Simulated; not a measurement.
# Run report: VS2, single-point calculation

- system: VS2 (P-3m1, 3 atoms in the cell)
- method: DFT PBE+D3(BJ), scalar-relativistic, plane waves, PAW, no spin polarisation

The structure derives from a Materials Project entry.

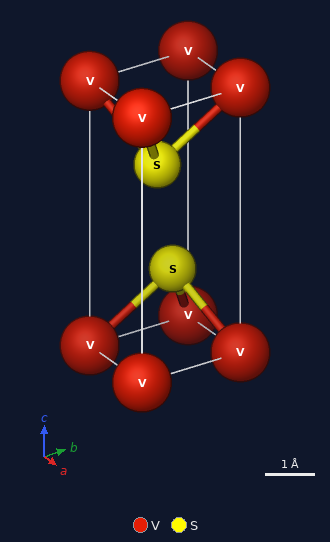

The structure (ball-and-stick view of the cell of the calculation, seen slightly off an axis). Near neighbours in the crystal (not all of them lie inside the picture): V has 6 S at 2.33 Å; S has 3 V at 2.33 Å.

Input:
```yaml
crystal:
  lattice:
    - [3.140124957, 0.0, 0.0]
    - [-1.5700624785, 2.7194279838, 0.0]
    - [0.0, 0.0, 5.6171843489]
  atoms:
    - { symbol: V, position: [0.0, 0.0, 0.0] }
    - { symbol: S, position: [0.6666666667, 0.3333333333, 0.7388475328] }
    - { symbol: S, position: [0.3333333333, 0.6666666667, 0.2611524672] }
basis:
  ecutwfc: 420
  ecutrho_ratio: 4
kpoints:
  mp_grid: { grid: [12, 12, 6] }
hamiltonian:
  xc: pbe
  dispersion: d3bj
scf:
  occupations: { method: gaussian, width: 0.05 }
output:
  forces: true
  stress: true
  eigenvalues: true
```

Hardware: 4 threads of Arm Neoverse V1, 24 GiB of memory available, shared host.

Run as:
```bash
dft run input.yaml --threads 4 --pin off --max-ram 10240MiB --backend cpu --events-out ev --progress --plain --runs-dir out
```

The program's output:
```
Engine: dft, aarch64-unknown-linux-gnu
Pseudopotentials: kind: paw
Pseudopotential: V, paw, valence charge 13, recommended cutoff 420 eV (normal), V.paw
Pseudopotential: S, paw, valence charge 6, recommended cutoff 420 eV (normal), S.paw
Functional definition: PBE
  parameter kappa = 0.804
  parameter beta = 0.06672455060314922
  exchange = pbe_x(kappa = kappa, mu = beta*pi^2/3)
  correlation = pbe_c(beta = beta)
Crystal: 3 atoms, lattice volume = 47.967 Å³
Basis set: ecut = 420 eV, 931 PW (Γ), exchange–correlation on 48×48×80 points (8 copies of the dense FFT grid, shifted against one another)
Bands: 17, of which v1, the nominal top of the filled ones, is band 13 counted from 1 (12 counted from 0)
Symmetry: 12 space group operations
Space group: P-3m1 (ITA 164), of the structure as read, at distance tolerance 3.6e-5 Å
k-points: 100 of 864
Non-local potential: V, projectors of the file, l = 0: 3, l = 1: 2, l = 2: 3, l = 3: 1
Non-local potential: S, projectors of the file, l = 0: 2, l = 1: 2, l = 2: 2
PAW form: soft (Blöchl's): semilocal exchange-correlation on the pseudo side does not see the compensation charge
PAW one-centre angular grid: V, 590 points (default); XC on 64 Gauss nodes
PAW one-centre angular grid: S, 110 points (default); XC on 64 Gauss nodes
Initial density: superposition of atomic densities (neutral atoms: chi_scale 0, normalization atom), corrected by the library's trained network
Initial wavefunctions: pseudopotential atomic-orbital guess
Functional: x = pbe(κ = 0.804, μ = 0.2195149727645171), c = pbe(β = 0.06672455060314922)
SCF iter   1: F=—  HF=-4720.361184 eV  |F-HF|=—  |Δ(HF+E_count)|=         —  Δρ=3.32e-3  dr2=4.74e-3  ethr=1.77e-3  ⟨swp⟩=5.1  Hψ=8492  notcnv=0
preconditioner: auto → Kerker (q_TF=auto, 2.448 Å⁻¹)  [metal: Δε(μ)=0.029 eV  Ē_g=7.467 eV  σ=0.050 eV  W_gap=0.32  n_scr=10 (ndim 8)  ℏωp=22.1 eV  f_vac=0.003  D(μ)=2.89/eV (n_scr^D=34)]
SCF iter   2: F=—  HF=-4720.360524 eV  |F-HF|=—  |Δ(HF+E_count)|=   6.59e-4  Δρ=1.89e-3  dr2=1.74e-3  ethr=1.90e-5  ⟨swp⟩=1.5  Hψ=2614  notcnv=0
SCF iter   3: F=—  HF=-4720.360644 eV  |F-HF|=—  |Δ(HF+E_count)|=   1.19e-4  Δρ=2.91e-4  dr2=1.79e-4  ethr=6.97e-6  ⟨swp⟩=2.0  Hψ=2249  notcnv=0
SCF iter   4: F=—  HF=-4720.360626 eV  |F-HF|=—  |Δ(HF+E_count)|=   1.78e-5  Δρ=1.38e-4  dr2=2.56e-5  ethr=7.17e-7  ⟨swp⟩=2.0  Hψ=2250  notcnv=0
SCF iter   5: F=—  HF=-4720.360561 eV  |F-HF|=—  |Δ(HF+E_count)|=   6.46e-5  Δρ=3.60e-5  dr2=5.90e-7  ethr=1.02e-7  ⟨swp⟩=2.0  Hψ=2284  notcnv=0
SCF iter   6: F=—  HF=-4720.360562 eV  |F-HF|=—  |Δ(HF+E_count)|=   7.18e-7  Δρ=1.48e-5  dr2=1.44e-7  ethr=4.00e-10  ⟨swp⟩=6.4  Hψ=7636  notcnv=0
SCF iter   7: F=-4720.360562 eV  HF=-4720.360562 eV  |F-HF|=1.46e-9  |Δ(HF+E_count)|=   6.45e-8  Δρ=3.19e-6  dr2=8.11e-9  ethr=4.00e-10  ⟨swp⟩=4.0  Hψ=5416  notcnv=0
SCF 1 converged in 7 iterations: F = -4720.360562 eV  dr2 = 8.11e-9
  greatest PAW one-centre occupation: 1.000 electrons in one spin orbital (limit 2), on the V atom at site 0 (counted from 0), in its partial waves of l = 0
```

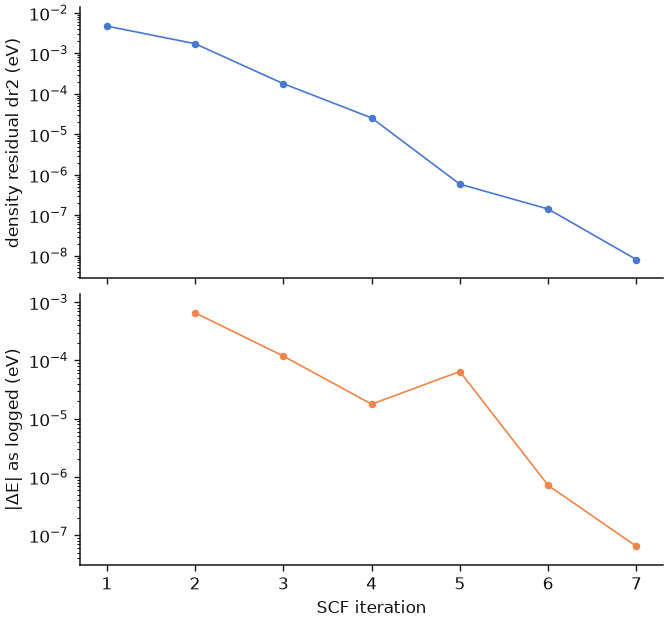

Convergence of the self-consistent field: density residual dr2 and size of the energy change against the SCF iteration. The residual falls at every step.

```
SCF converged after 7 iterations
Free energy (F): -4720.360562 eV
Harris-Foulkes:  -4720.360562 eV  (|F-HF|=1.46e-9)
Internal energy: -4720.356960 eV  (E = F + TS)
E sigma→0 (E₀):  -4720.358761 eV
Entropy (-TS):   -0.003602 eV (-1.201 meV/atom)
Fermi energy:    10.311458 eV
--- Per-component energies (eV) ---
  E_band       = -197.467132
  E_kinetic    = 552.111153
  E_local      = -1828.420655  (includes V_loc(G=0)·N_el)
  E_nonlocal   = 10.101530
  E_hartree    = 808.541367
  E_xc         = -325.914283
  E_vxc        = -342.004510  (∫ρ·V_xc dr)
  E_paw        = -2312.515235  (= ΣΔE_a)
  E_vpaw       = -206.334914  (= ΣTr[D̂ρ^β])
  E_aug_tail   = 0.000269  (compensation charges beyond the density's cutoff)
  E_ewald      = -1622.949632
  E_disp       = -1.311474  (pairwise vdW)
  E_smearing   = -0.003602  (= −TS)
  E_closure    = 0.000000  (closes the sum)
  Σ components = -4720.360562   (vs F -4720.360562, Δ=0.00e0)
--- Forces (eV/Å), atoms counted from 1 ---
  atom   1  V     -0.00000000     0.00000000     0.00000000
  atom   2  S     -0.00000000    -0.00000000     0.00090374
  atom   3  S      0.00000000     0.00000000    -0.00090374
  max |Σ_I F_I| component: 1.08e-19 eV/Å
--- Stress (GPa, compression-positive) ---
       -0.046149      -0.000000       0.000000
       -0.000000      -0.046149       0.000000
        0.000000       0.000000      -0.002611
  P = ⅓ Tr σ = -0.0316 GPa (-0.316 kbar)
--- Band table (eV; the first three rows and the last of 100) ---
  k-point 0: bands = ["-54.4216", "-28.2459", "-28.2459", "-28.1923", "-4.6887", "-2.7623", "3.6559", "7.4509", "7.4509", "9.9354", "10.0839", "10.1822", "10.1822", "10.8635", "10.8635", "13.5251", "13.5251"]
  k-point 1: bands = ["-54.4216", "-28.2459", "-28.2459", "-28.1923", "-4.6011", "-2.9343", "3.9834", "7.4612", "7.4612", "8.9324", "10.1779", "10.1779", "10.7144", "10.8011", "10.8011", "13.6217", "13.6217"]
  k-point 2: bands = ["-54.4216", "-28.2459", "-28.2459", "-28.1924", "-4.3592", "-3.3317", "4.8301", "7.4822", "7.4822", "7.6506", "10.1697", "10.1697", "10.6840", "10.6840", "11.0623", "13.8103", "13.8103"]
  k-point 99: bands = ["-54.4011", "-28.3624", "-28.3624", "-28.1551", "-1.9486", "-1.9486", "4.9990", "4.9990", "5.6396", "6.2759", "7.4335", "7.4335", "11.0484", "11.0484", "11.2795", "13.7078", "13.7078"]
```

Results in brief:

- outcome: converged
- space group (tolerance 0.01 Å): P-3m1 (164)
- electrons treated: 25
- free energy: −4720.3606 eV
- Fermi energy: 10.311 eV
- gap on the k-point mesh: none (metallic)
- pressure: −0.03 GPa
- largest force (length of the vector): 0.001 eV/Å
- wall time: 1.3 s (CPU time 4.6 s)
- peak memory: 0.38 GiB

Notes:

The run has no spin polarisation, so a magnetic state may lie lower.
